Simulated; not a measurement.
# Mo_Al (−1) in a 72-atom cell of AlN (P6_3mc), part 2 of 2

How does the lattice of AlN (P6_3mc) respond to Mo_Al at charge −1, and which states lie at the filling edge? The model is a cell of 72 host atoms with 1 Al taken out and 1 Mo put in.

Plane-wave PAW DFT, r2SCAN; relaxation and single points of a defect supercell at fixed charge in a uniform background.

So far: The structure; Relaxing the atoms, r2SCAN.

### Step 2. Relaxing the atoms, r2SCAN (continued)

Level of this step: plane-wave PAW DFT, r2SCAN; relaxation of all atoms of a defect supercell at fixed charge in a uniform background; PAW set soft_1.

Relaxation path:

| step | energy less that of the first step (eV) | largest force component (eV/Å) |
| --- | --- | --- |
| 1 | 0.0000 | 6.3658 |
| 2 | -3.3271 | 2.9588 |
| 3 | -4.6321 | 1.8190 |
| 4 | -4.8890 | 0.4902 |
| 5 | -4.9527 | 0.1507 |
| 6 | -4.9434 | 0.2381 |
| 7 | -4.9559 | 0.0353 |
| 8 | -4.9562 | 0.0134 |

Relaxation step 6 was tried and not accepted.

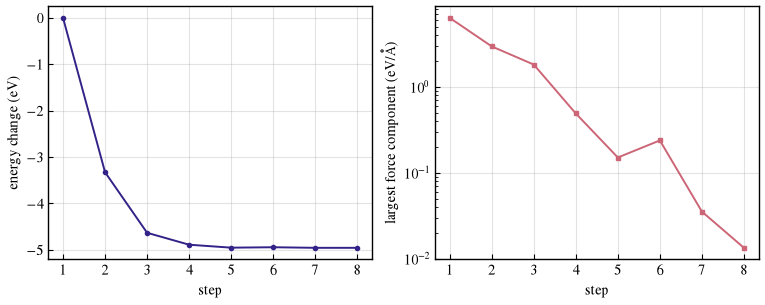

Energy and largest force along the relaxation.

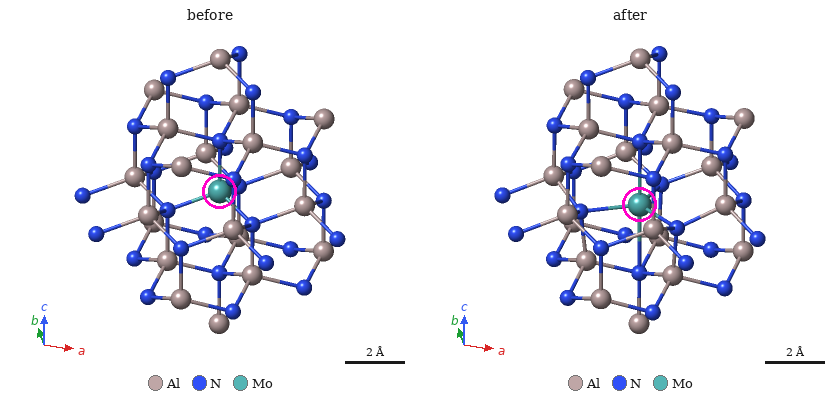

Before and after: the atoms that start within 5 Å of the centre. Mo34, which moves most, is ringed if it is among them.

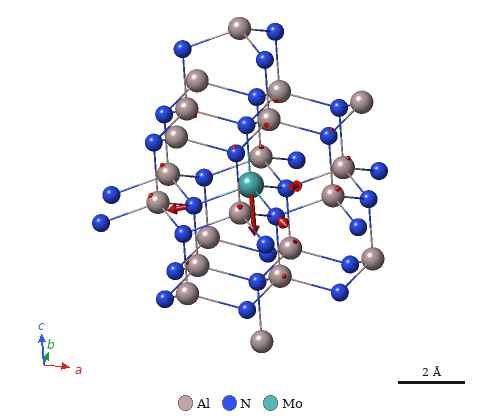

Displacements in the relaxation from the typed sites near the centre, exaggerated, the mean shift taken out; the longest in the cell stands for 0.50 Å.

The atoms that moved most (Å, from the sites as typed, ahead of the random displacement, the mean shift of all atoms taken out):

```csv
atom,dx,dy,dz,length
Mo34,0.007,-0.004,-0.499,0.499
N35,0.211,-0.122,-0.037,0.247
N43,-0.004,0.244,-0.033,0.246
N11,-0.212,-0.117,-0.035,0.245
Al58,0.034,-0.004,0.039,0.052
Al26,0.020,-0.027,0.040,0.052
Al42,-0.014,0.027,0.039,0.049
Al66,0.009,0.031,0.037,0.049
```

The largest force component ends at 0.0134 eV/Å, within the tolerance of 0.02 eV/Å. The energy fell by 4.96 eV, counted from the randomly displaced start.

Neighbours of Mo34 at the end:

```csv
atom,distance (Å)
N35,2.034
N11,2.044
N43,2.044
N40,2.370
N36,2.564
Al33,2.690
Al41,2.691
Al9,2.694
```

### Step 3. Single point on the relaxed structure

The relaxed structure is kept and the sampling changed to a 2×2×2 shifted mesh. This run also reports how far each state near the gap is spread.

The sampling is now a 2×2×2 shifted mesh.

Input file qm1.point/input.yaml:

```yaml
crystal:
  checkpoint: "../qm1.relax.run"
  host: checkpoint
total_charge: -1
basis:
  ecutwfc: 500
  xc_grid: 2
hamiltonian:
  xc: r2scan
  pseudopotentials: { kind: paw, paw: { folder: soft_1 } }
kpoints:
  mp_grid: { grid: [2, 2, 2], shift: [0.5, 0.5, 0.5] }
scf:
  occupations: { method: fermi_dirac, width: 0.01 }
  max_iter: 60
output:
  forces: true
  eigenvalues: true
  charged_corrections:
    epsilon: [4.49, 4.49, 4.72]
    static_epsilon: [8.15, 8.15, 9.65]
    defect_position: [0.444444, 0.555556, 0.499602]
  eigenstates: { localisation: true }
  populations: true
  band_densities: [{ bands: [v1, v1] }, { bands: [c1, c1] }]
  write_density: true
  write_potential: true
  volumetric_format: npy
  elf: true
checkpoint:
  read: "../qm1.relax.run"
  write: "../qm1.point.run"
  compress: false
  write_wavefunctions: false
  write_every: 100000
```

Started as:

```console
$ dft run input.yaml --threads 4 --pin off --max-ram 15073MiB --backend cpu --events-out ev --progress --plain --runs-dir out
```

Numbers of over 12 decimals in the logs are rounded to 6 here.

Output:

```text
[...]
crystal.checkpoint: the structure is that of <dir>, a `relax` run, at its step 8: its result, under r2scan at a charge of -1 e; 72 atoms read, 0 with a starting moment; crystal.structure_sha256 for this input is
[...]
Crystal: 72 atoms, lattice volume = 748.907 Å³
Basis set: ecut = 500 eV, 18913 PW (Γ), exchange–correlation on 144×144×150 points (8 copies of the dense FFT grid, shifted against one another)
Bands: 222, of which v1, the nominal top of the filled ones, is band 150 counted from 1 (149 counted from 0)
Symmetry: 1 space group operations
[...]
k-points: 4 of 8 (time reversal used)
[...]
Stability of the state it starts from, as read at its close in the unpolarized treatment: not read negative (Ritz values of 1 − χ₀K, real part plus size of imaginary part, from 1.0 to 1.4, by its mixing steps under no symmetry)
[...]
SCF iter   7: F=-37835.907279 eV  HF=-37835.907279 eV  |F-HF|=1.83e-9  |Δ(HF+E_count)|=   1.74e-8  Δρ=2.11e-6  dr2=2.28e-8  dr2_τ=3.36e-9  ethr=3.33e-11  ⟨swp⟩=10.2  Hψ=5863  notcnv=0
SCF 1 converged in 7 iterations: F = -37835.907279 eV  dr2 = 2.28e-8
[...]
SCF converged after 7 iterations
Free energy (F): -37835.907279 eV
[...]
Internal energy: -37835.907279 eV  (E = F + TS)
E sigma→0 (E₀):  -37835.907279 eV
Fermi energy:    11.163965 eV
[...]
--- Forces (eV/Å), atoms counted from 1 ---
  atom   1  Al     0.02883657    -0.00748407    -0.03027276
  atom   2  Al     0.03491109    -0.00792366     0.02140018
  [... 6 atoms left out ...]
  atom   9  Al     0.03404475    -0.01503374    -0.03486259
  [... 1 atom left out ...]
  atom  11  N      0.07879799    -0.03037447    -0.00620307
  [... 1 atom left out ...]
  atom  13  Al     0.02655011    -0.02813921    -0.00735285
  [... 20 atoms left out ...]
  atom  34  Mo    -0.15656837     0.09537951     0.04890478
  atom  35  N      0.08271746    -0.05060046     0.01102356
  atom  36  N     -0.02804923     0.02565404     0.02616983
  atom  37  Al     0.03595223    -0.01765644    -0.00955944
  [... 2 atoms left out ...]
  atom  40  N     -0.04823148     0.02386580     0.01071285
  [... 2 atoms left out ...]
  atom  43  N      0.05945868    -0.06711299    -0.02431815
  [... 1 atom left out ...]
  atom  45  Al     0.03891271    -0.00965438    -0.00659053
  [... 27 atoms left out ...]
  max |Σ_I F_I| component: 6.99e-2 eV/Å
[...]
F Makov-Payne    = n/a  (the rows are of the electrons' constant alone; dft place-levels tells what screens the charge)
[...]
--- Band table (eV) ---
[...]
[... further k-points left out ...]
--- Löwdin populations: 72 sites ---
  site symbol       q [e]
     0     Al      1.8751
     1     Al      1.8822
  [... 6 atoms left out ...]
     8     Al      1.9025
  [... 1 atom left out ...]
    10      N      5.9760
  [... 1 atom left out ...]
    12     Al      1.8834
  [... 20 atoms left out ...]
    33     Mo     13.4480
    34      N      5.9723
    35      N      6.0133
    36     Al      1.8831
  [... 2 atoms left out ...]
    39      N      6.0125
  [... 2 atoms left out ...]
    42      N      5.9763
  [... 1 atom left out ...]
    44     Al      1.8831
  [... 27 atoms left out ...]
  spilling = 0.008500 (of n_electrons = 300.000000)
--- Band densities, each state counted as filled ---
  window                                       electrons  max residual (eV)  cut levels
  bands: [v1, v1]                               2.000000             1.0e-9           0
  bands: [c1, c1]                               2.000000             7.0e-5           0
```

Elapsed: 89 s, on 4 threads of Arm Neoverse V1, shared host; peak memory 4.1 GiB.

Under r2SCAN at a 2×2×2 shifted mesh the largest force component on this structure is 0.16 eV/Å, so it isn't at rest in these settings.

From eigenstates.tsv, first k-point; energies on the run's zero. The participation number counts the atoms that a state is spread over, of 72; bands count from 0.

```
spin  band  energy (eV)  occupation  participation  largest share on  share
both   144        6.756        2.00           39.6               N20   0.05
both   145        6.827        2.00           34.9               N11   0.07
both   146        6.927        2.00           15.6               N35   0.16
both   147        6.964        2.00           21.6               N40   0.16
both   148       10.536        2.00            2.8              Mo34   0.58
both   149       10.574        2.00            2.8              Mo34   0.59
both   150       11.754        0.00            4.7              Mo34   0.44
both   151       11.995        0.00            4.0              Mo34   0.48
both   152       12.602        0.00            7.0              Mo34   0.34
both   153       13.165        0.00           65.2              Al18   0.02
both   154       13.241        0.00           64.8               Al6   0.03
```

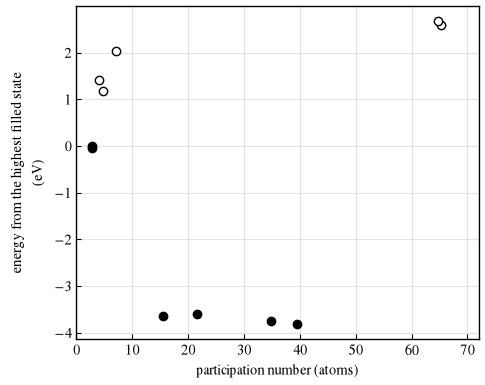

States next to the filling edge at the first k-point: energy against spread. Filled marks are occupied, open marks empty.

Under r2SCAN at the first k-point of a 2×2×2 shifted mesh, the highest filled state is spread over 3 of 72 atoms, and the lowest empty one, 1.18 eV above it, is spread over 5 of 72 atoms.

Löwdin populations of the atoms near the centre, and their excess over far atoms of the same element, which can also hold differences between inequivalent host sites (the log counts sites from 0):

| atom | distance from the centre (Å) | electrons | excess |
| --- | --- | --- | --- |
| Mo34 | 0.50 | 13.448 | - |
| N40 | 1.87 | 6.012 | -0.064 |
| N11 | 2.12 | 5.976 | -0.100 |
| N35 | 2.13 | 5.972 | -0.104 |
| N43 | 2.14 | 5.976 | -0.100 |
| Al13 | 3.02 | 1.883 | 0.012 |
| Al37 | 3.02 | 1.883 | 0.012 |
| Al45 | 3.02 | 1.883 | 0.012 |

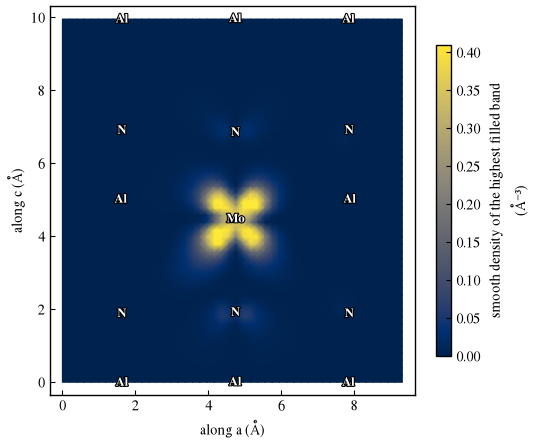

Smooth density of the highest filled band in the ac plane at fractional y = 0.556, through the centre, with atoms of Al and N and Mo within 0.45 Å of it.

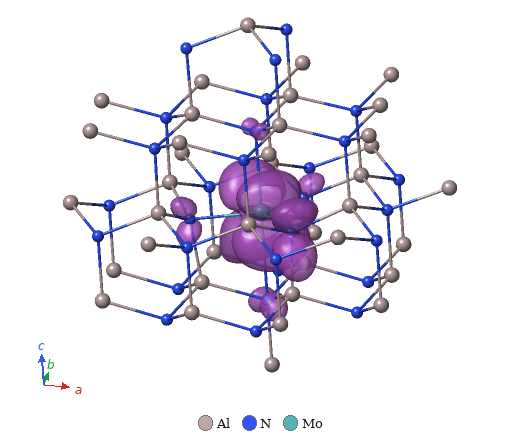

Surface of smooth density of the highest filled band = 0.024 Å⁻³, which holds about 70 % of the integral of its size. Atoms within 5.5 Å of the centre are drawn.

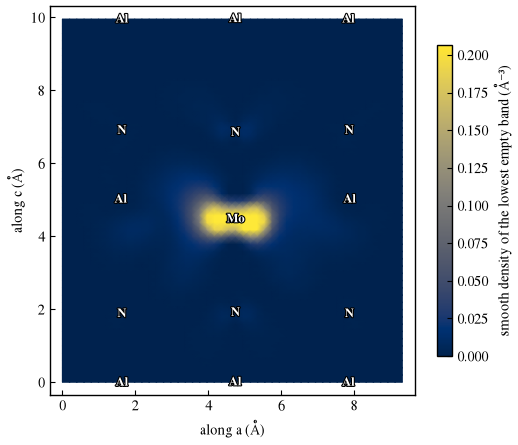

Smooth density of the lowest empty band in the ac plane at fractional y = 0.556, through the centre, with atoms of Al and N and Mo within 0.45 Å of it.

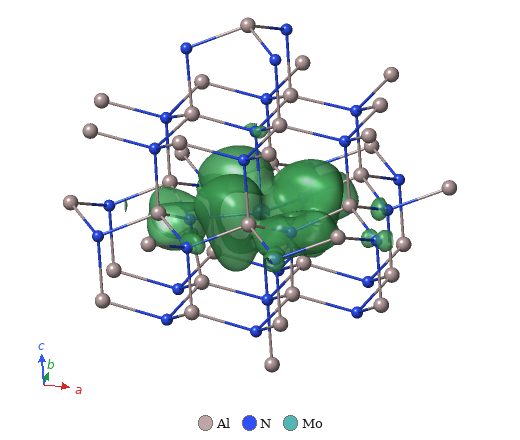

Surface of smooth density of the lowest empty band = 0.011 Å⁻³, which holds about 70 % of the integral of its size. Atoms within 5.5 Å of the centre are drawn.

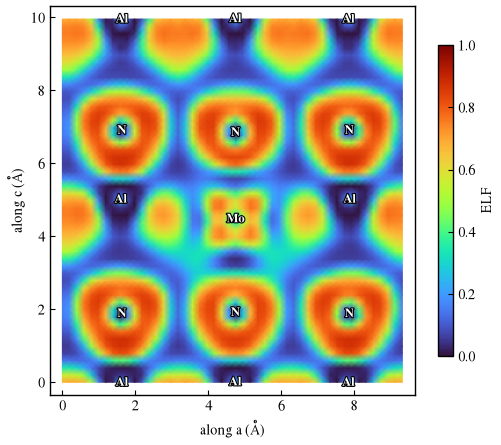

ELF in the ac plane at fractional y = 0.556, through the centre, with atoms of Al and N and Mo within 0.45 Å of it. It is the smooth field of the valence electrons, not physical close to the nuclei.

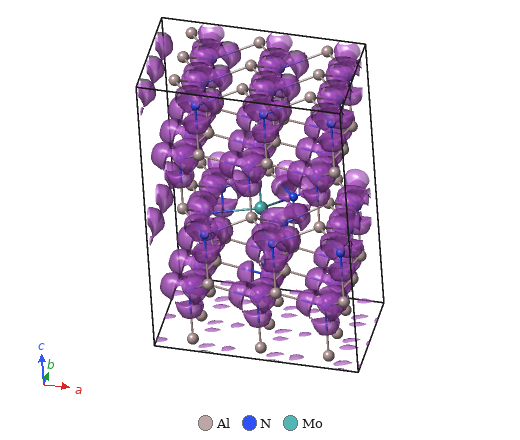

Surface of ELF = 0.82.

From the caveats of place-levels on the r2SCAN run of this state at a 2×2×2 shifted mesh, each cut to its opening words:

- charge −1: its displacements don't fall off away from the defect: farther atoms stand 0.012 Å off the host's places

### Step 4. Results

| Item | Value |
| --- | --- |
| charge | −1 |
| total moment | none, the run has no spin polarisation |
| energy over the lowest state of this charge, uncorrected | 0.15 eV |
| energy gained in the first finished relaxation of this state as set up | 4.96 eV, from the randomly displaced start |
| largest displacement from the ideal sites | 0.50 Å |
| neighbours of Mo34 | N 2.03, N 2.04, N 2.04, N 2.37, N 2.56, Al 2.69, Al 2.69, Al 2.69 Å |
| correction by place-levels, image charge and alignment (r2SCAN) | -0.02 eV |
| move of Mo34 off its site | 0.50 Å |
| highest filled state at the first k-point | spread over 3 of 72 atoms |
| lowest empty state at the first k-point | 1.18 eV above it, spread over 5 of 72 atoms |

**Reading.** At charge −1 the cell relaxes by 4.96 eV from its start (a figure that depends in part on that start) in its first finished relaxation; after the last one (r2SCAN) atoms stand up to 0.50 Å from the ideal sites; at the first k-point the highest filled state is spread over 3 of 72 atoms and the lowest empty one lies 1.18 eV above it. place-levels (r2SCAN) holds charge −1 at 4 μB (lowest), 0 μB (0.17 eV over the lowest) and 2 μB (0.39 eV over the lowest), and puts (0/−1) at 3.86 eV above the valence top, with a gap of 4.88 eV. Another run of this charge, with another spin or start, lies 0.15 eV lower under r2SCAN at a 2×2×2 shifted mesh, a margin that sampling or further relaxation can turn. The energy fell by 4.956 eV from the randomly displaced start; against the sites as typed, Mo34 ends farthest off, by 0.50 Å, once the mean shift is taken out. Keep in mind: r2SCAN makes the gap too small and tends to spread out bound carriers; force components of up to 0.16 eV/Å remain in a run at the final settings.

[Logs are printed without paths, hosts, clocks, repeated set-up lines and the standing remarks that a program may print on its own settings, such as how far it seeks lower states.]

[Hosts, paths, dates, database ids (printed as entryN), source tags and the programs' standing remarks are cut or masked in the printed files.]

[A defect's name tells the site on which it was built; relaxed atoms can leave that site.]

[For some hosts the program warned that the k-mesh of the response run may be too coarse for force constants and the static dielectric constant; such warnings are not shown here.]
